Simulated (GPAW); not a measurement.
# MgO (Fm-3m): dielectric function

What do local fields and a kernel do to the response of MgO (Fm-3m)?

Method: PBE and many-body steps on it, plane waves, in GPAW 26.7.0.

**What was measured.**

- ε∞ 2.95 ± 0.1: high-frequency dielectric constant; infrared reflectance, oscillator fit; 295 K; bulk crystal (wedged single crystal slab) (“Infrared Optical Properties of Ferropericlase (Mg1-xFexO): Experiment and Theory”, 2007, arxiv:0704.2267).

Most raw output is cut from this account.

### Step 1. The starting structure

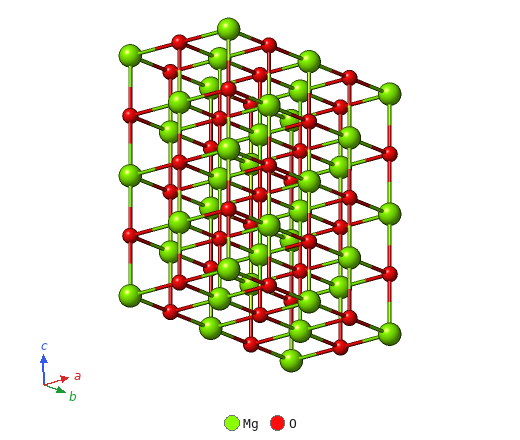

The starting structure, seen from a free direction (magnesium green, oxygen red). 1×2×2 cells are drawn. This picture shows the conventional cell, with its axes. Some periodic images of atoms are drawn too.

Coordinates:

```cif
data_structure
_symmetry_space_group_name_H-M 'P 1'
_symmetry_Int_Tables_number 1
_cell_length_a 2.9656
_cell_length_b 2.9656
_cell_length_c 2.9656
_cell_angle_alpha 60.000
_cell_angle_beta 60.000
_cell_angle_gamma 60.000
_cell_volume 18.44
loop_
_atom_site_label
_atom_site_type_symbol
_atom_site_fract_x
_atom_site_fract_y
_atom_site_fract_z
_atom_site_occupancy
Mg1 Mg 0.00000 0.00000 0.00000 1
O2 O 0.50000 0.50000 0.50000 1
```

The cell and positions are those that the Materials Project relaxed with its own functionals (PBE, PBE+U or r2SCAN), kept fixed.

### Step 2. Empty states on the mesh, 12×12×12 mesh, 26 bands

This step: GPAW 26.7.0; DFT, PBE, plane waves, PAW.

The sums over transitions need many empty states on a uniform mesh; this step solves for them.

Contents of run.py:

```python
import json
import numpy as np
from gpaw.mpi import world
from gpaw import GPAW

calc = GPAW('gs.gpw').fixed_density(kpts={'size': (12, 12, 12), 'gamma': True},
    nbands=32,
    convergence={'bands': 26},
    txt='nscf.txt')
calc.write('full.gpw', mode='all')
res = {}
kpts = calc.get_ibz_k_points()
res['kpts'] = kpts
res['eigenvalues'] = [calc.get_eigenvalues(kpt=k) for k in range(len(kpts))]
res['n_electrons'] = calc.get_number_of_electrons()

if world.rank == 0:
    with open('result.json', 'w') as f:
        json.dump(res, f, default=lambda x: x.tolist())
```

Launch:

```bash
$ mpirun -n 4 gpaw python run.py
```

It took 11 s on 4 MPI ranks of Arm Neoverse V1, shared host; peak memory 0.65 GiB.

Numbers from this step:

```yaml
gap: 4.886 eV
k_of_the_valence_top: 0, 0, 0
k_of_the_conduction_bottom: 0, 0, 0
least_direct_gap: 4.886 eV
k_points_computed: 72
lowest_point_of_the_top_converged_band_above_the_valence_top: 48.18 eV
```

On this mesh the gap is 4.886 eV.

### Step 3. RPA response

The response function is computed on a frequency grid, with local fields up to the given cutoff.

This step: linear response, RPA, on PBE, plane waves, PAW.

Contents of run.py:

```python
import json
import numpy as np
from gpaw.mpi import world
from gpaw.response.df import DielectricFunction

df = DielectricFunction('full.gpw',
    ecut=50,
    nbands=26,
    eta=0.2,
    frequencies={'type': 'nonlinear', 'domega0': 0.05, 'omega2': 10.0},
    intraband=False,
    txt='df.txt')
res = {'optical': {}, 'eels': []}
for d in 'x':
    y0, y = df.get_dielectric_function(direction=d, xc='RPA', filename=None)
    res['optical'][d] = [y0.real, y0.imag, y.real, y.imag]
res['w'] = df.get_frequencies()
for q_c in [[0.0833333333, 0, 0], [0.25, 0, 0], [0.5, 0, 0], [0.75, 0, 0], [1.25, 0, 0]]:
    res['eels'].append(df.get_eels_spectrum(q_c=q_c, xc='RPA', filename=None))

if world.rank == 0:
    with open('result.json', 'w') as f:
        json.dump(res, f, default=lambda x: x.tolist())
```

Launch:

```bash
$ mpirun -n 4 gpaw python run.py
```

It took 15 s on 4 MPI ranks; peak memory 0.86 GiB; 60 s of CPU time.

Numbers from this step:

```yaml
eps_at_zero_frequency: 3.021
the_same_without_local_fields: 3.166
```

The static value is 3.02.

The ε₂ has structure finer than the step of the table below, so its rows give means over 2.5 eV, whole bins alone (the curve runs from 0 to 39.8 eV). Peaks (eV: height): xx, no local fields 9.20: 3.42, 11.40: 4.74, 15.60: 3.42; xx, local fields 9.20: 3.38, 11.40: 3.93, 15.60: 2.56.

RPA, broadening 0.2 eV. The ε₂ by photon energy; means over each step:

```csv
photon energy (eV),"xx, no local fields","xx, local fields"
2.5,0.0266,0.0259
5.0,0.406,0.421
7.5,1.57,1.62
10.0,3.38,3.10
12.5,3.18,2.61
15.0,2.74,2.09
17.5,2.30,2.18
20.0,0.881,1.05
22.5,0.532,0.666
25.0,0.293,0.341
27.5,0.218,0.230
30.0,0.313,0.246
32.5,0.283,0.304
35.0,0.260,0.231
37.5,0.258,0.257
```

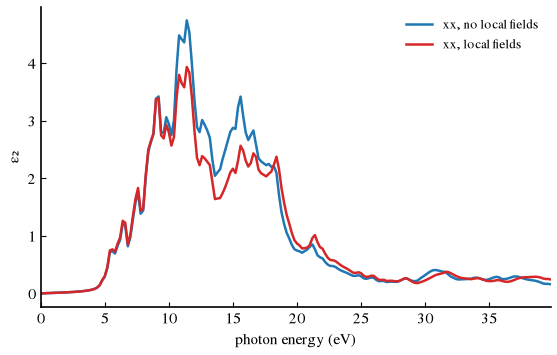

ε₂ against photon energy.

The loss function, xx has structure finer than the step of the table below, so its rows give means over 2 eV, whole bins alone (the curve runs from 0 to 39.8 eV). Peaks (eV: height): 20.4: 1.28, 24.0: 1.89, 32.0: 0.591.

Optical limit, local fields. Loss function, xx against energy loss; means over each step:

```csv
energy loss (eV),"loss function, xx"
2,0.00185
4,0.00733
6,0.0532
8,0.0934
10,0.175
12,0.310
14,0.391
16,0.372
18,0.466
20,1.01
22,1.34
24,1.76
26,1.08
28,0.544
30,0.372
32,0.523
34,0.416
36,0.319
38,0.372
```

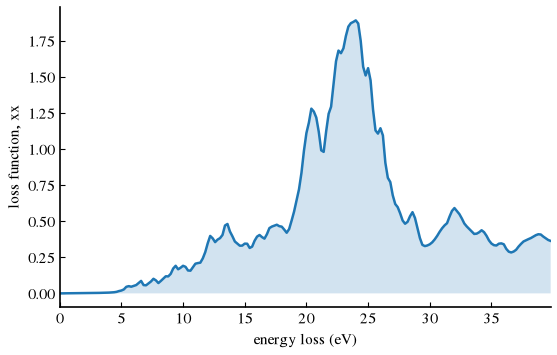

Loss function, xx, plotted against energy loss.

The -Im 1/eps(q) has structure finer than the step of the table below, so its rows give means over 2.5 eV, whole bins alone (the curve runs from 0 to 39.8 eV). Peaks (eV: height): q = 0.216 1/A 23.80: 1.88, 32.20: 0.570; q = 0.649 1/A 23.20: 1.49; q = 1.297 1/A 15.80: 0.437, 24.40: 0.947, 37.60: 0.664; q = 1.946 1/A 26.20: 0.508, 35.80: 0.515; q = 3.244 1/A 34.00: 0.269.

RPA, local fields; q along the first reciprocal vector. -Im 1/eps(q) against energy loss; means over each step:

```csv
energy loss (eV),q = 0.216 1/A,q = 0.649 1/A,q = 1.297 1/A,q = 1.946 1/A,q = 3.244 1/A
2.5,0.00236,0.00170,9.2e-4,5.8e-4,2.4e-4
5.0,0.0224,0.00617,0.00223,0.00174,6.8e-4
7.5,0.0797,0.0531,0.00641,0.0103,0.00484
10.0,0.168,0.142,0.0504,0.0267,0.0219
12.5,0.339,0.241,0.137,0.0730,0.0575
15.0,0.373,0.432,0.308,0.177,0.0500
17.5,0.431,0.381,0.307,0.185,0.0421
20.0,0.923,0.739,0.459,0.210,0.0576
22.5,1.47,1.23,0.662,0.313,0.0677
25.0,1.46,1.24,0.816,0.428,0.0959
27.5,0.646,0.687,0.544,0.376,0.122
30.0,0.406,0.434,0.421,0.307,0.111
32.5,0.514,0.500,0.579,0.442,0.170
35.0,0.389,0.486,0.581,0.472,0.229
37.5,0.361,0.457,0.634,0.502,0.185
```

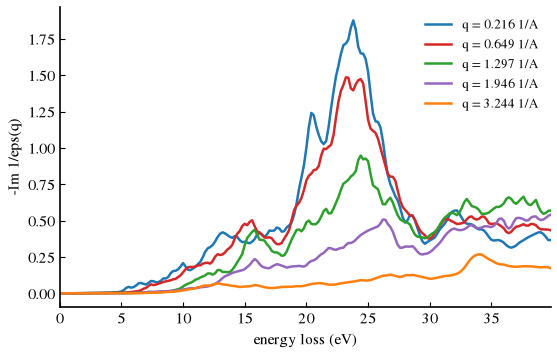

-Im 1/eps(q), plotted against energy loss.

### Step 4. ALDA response

This step: linear response, ALDA, on PBE, plane waves, PAW.

Edit run.py of step 3 so:

```diff
@@ -14,7 +14,7 @@
 for d in 'x':
-    y0, y = df.get_dielectric_function(direction=d, xc='RPA', filename=None)
+    y0, y = df.get_dielectric_function(direction=d, xc='ALDA', filename=None)
     res['optical'][d] = [y0.real, y0.imag, y.real, y.imag]
 res['w'] = df.get_frequencies()
-for q_c in [[0.0833333333, 0, 0], [0.25, 0, 0], [0.5, 0, 0], [0.75, 0, 0], [1.25, 0, 0]]:
-    res['eels'].append(df.get_eels_spectrum(q_c=q_c, xc='RPA', filename=None))
+for q_c in [[0.5, 0, 0]]:
+    res['eels'].append(df.get_eels_spectrum(q_c=q_c, xc='ALDA', filename=None))
```

Launch:

```bash
$ mpirun -n 4 gpaw python run.py
```

Elapsed: 6 s, on 4 MPI ranks; peak memory 0.86 GiB.

This step gave:

```
ε at zero frequency           : 3.069
the same without local fields : 3.166
```

The static value is 3.07.

### Step 5. RPA response, fewer bands (12×12×12 mesh, 10 bands, screening to 50 eV, broadening 0.2 eV)

This step: linear response, RPA, on PBE, plane waves, PAW.

Edit run.py of step 4 so:

```diff
@@ -7,3 +7,3 @@
     ecut=50,
-    nbands=26,
+    nbands=10,
     eta=0.2,
@@ -14,7 +14,7 @@
 for d in 'x':
-    y0, y = df.get_dielectric_function(direction=d, xc='ALDA', filename=None)
+    y0, y = df.get_dielectric_function(direction=d, xc='RPA', filename=None)
     res['optical'][d] = [y0.real, y0.imag, y.real, y.imag]
 res['w'] = df.get_frequencies()
-for q_c in [[0.5, 0, 0]]:
-    res['eels'].append(df.get_eels_spectrum(q_c=q_c, xc='ALDA', filename=None))
+for q_c in []:
+    res['eels'].append(df.get_eels_spectrum(q_c=q_c, xc='RPA', filename=None))
```

Launch:

```bash
$ mpirun -n 4 gpaw python run.py
```

Elapsed: 3.8 s, on 4 MPI ranks; peak memory 0.47 GiB; 15 s of CPU time.

Numbers from this step:

| Quantity | Value |
| --- | --- |
| ε at zero frequency | 2.517 |
| the same without local fields | 2.533 |

### Step 6. RPA response, scissors (12×12×12 mesh, 26 bands, screening to 50 eV, broadening 0.2 eV)

Edit run.py of step 5 so:

```diff
@@ -7,3 +7,3 @@
     ecut=50,
-    nbands=10,
+    nbands=26,
     eta=0.2,
@@ -11,2 +11,3 @@
     intraband=False,
+    eshift=1.5,
     txt='df.txt')
```

Launch:

```bash
$ mpirun -n 4 gpaw python run.py
```

Run time: 4.5 s. Hardware: 4 MPI ranks; peak memory 0.85 GiB; 18 s of CPU time.

This step gave:

| Property | Result |
| --- | --- |
| ε at zero frequency | 2.790 |
| the same without local fields | 2.916 |

The static value is 2.79.

The ε₂ has structure finer than the step of the table below, so its rows give means over 2 eV, whole bins alone (the curve runs from 0 to 39.8 eV). Peaks (eV: height): xx, no local fields 10.6: 3.49, 13.0: 4.75, 17.0: 3.39; xx, local fields 8.0: 1.38, 10.6: 3.47, 13.0: 3.98, 17.2: 2.57.

RPA, broadening 0.2 eV. The ε₂ by photon energy; means over each step:

```csv
photon energy (eV),"xx, no local fields","xx, local fields"
2,0.0110,0.0105
4,0.0298,0.0289
6,0.218,0.223
8,1.03,1.07
10,2.41,2.42
12,3.64,3.21
14,3.14,2.59
16,2.56,1.93
18,2.70,2.29
20,1.73,1.90
22,0.770,0.888
24,0.521,0.658
26,0.315,0.377
28,0.228,0.253
30,0.226,0.219
32,0.355,0.279
34,0.274,0.308
36,0.258,0.240
38,0.273,0.229
```

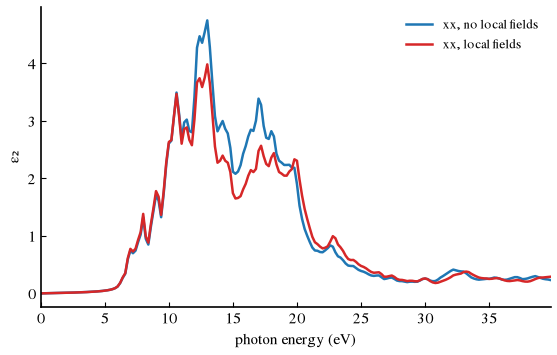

ε₂, plotted against photon energy.

### Step 7. RPA response, unknown integration mode (12×12×12 mesh, 26 bands, screening to 30 eV, broadening 0.2 eV)

Edit run.py of step 6 so:

```diff
@@ -6,3 +6,3 @@
 df = DielectricFunction('full.gpw',
-    ecut=50,
+    ecut=30,
     nbands=26,
@@ -11,3 +11,3 @@
     intraband=False,
-    eshift=1.5,
+    integrationmode='gaussian',
     txt='df.txt')
```

Launch:

```bash
$ mpirun -n 4 gpaw python run.py
```

The job ended after 13 s (4 MPI ranks; peak memory 0.54 GiB).

The run stopped with an error after 13 s.

The program's words: ValueError: Integration mode "gaussian" not implemented.

The fault put into this input: unknown integration mode.

### Step 8. The runs together

Times are wall times on 4 MPI ranks of Arm Neoverse V1, shared host, good to a factor of about two.

```csv
run,ε(0),without local fields,time
RPA response,3.02,3.17,15 s
ALDA response,3.07,3.17,6 s
"RPA response, fewer bands (12×12×12 mesh, 10 bands, screening to 50 eV, broadening 0.2 eV)",2.52,2.53,3.8 s
"RPA response, scissors (12×12×12 mesh, 26 bands, screening to 50 eV, broadening 0.2 eV)",2.79,2.92,4.5 s
```

### Step 9. Results

```yaml
rpa_response: ε(0) 3.02
alda_response: ε(0) 3.07
rpa_response_fewer_bands_12x12x12_mesh_10_bands_screening_to_50_ev_broadening_0p2_ev: ε(0) 2.52
rpa_response_scissors_12x12x12_mesh_26_bands_screening_to_50_ev_broadening_0p2_ev: ε(0) 2.79
```

In the optical limit the electronic ε(0) is 3.02, against 3.17 without local fields. ALDA response: ε(0) = 3.07. RPA response, fewer bands (12×12×12 mesh, 10 bands, screening to 50 eV, broadening 0.2 eV): ε(0) = 2.52. RPA response, scissors (12×12×12 mesh, 26 bands, screening to 50 eV, broadening 0.2 eV): ε(0) = 2.79. Measured: 2.95 ± 0.1 (high-frequency dielectric constant, 2007). ε(0) converges slowly with a Γ-centred mesh, and this one is not shown settled. Unless a shift is named, the levels are those of the density functional, and only a kernel with a long-range part can bind an exciton.

[Paths, hosts, dates, memory and timing lines, banners, echoed tables and standing remarks are left out of the program output.]

[Logs are printed without paths, hosts, clocks, repeated set-up lines and the standing remarks that a program may print on its own settings, such as how far it seeks lower states.]

[Runs of the session that timed out or met a known fault of the program may be left out.]

[Hosts, paths, dates, database ids (printed as entryN), source tags and the programs' standing remarks are cut or masked in the printed files.]
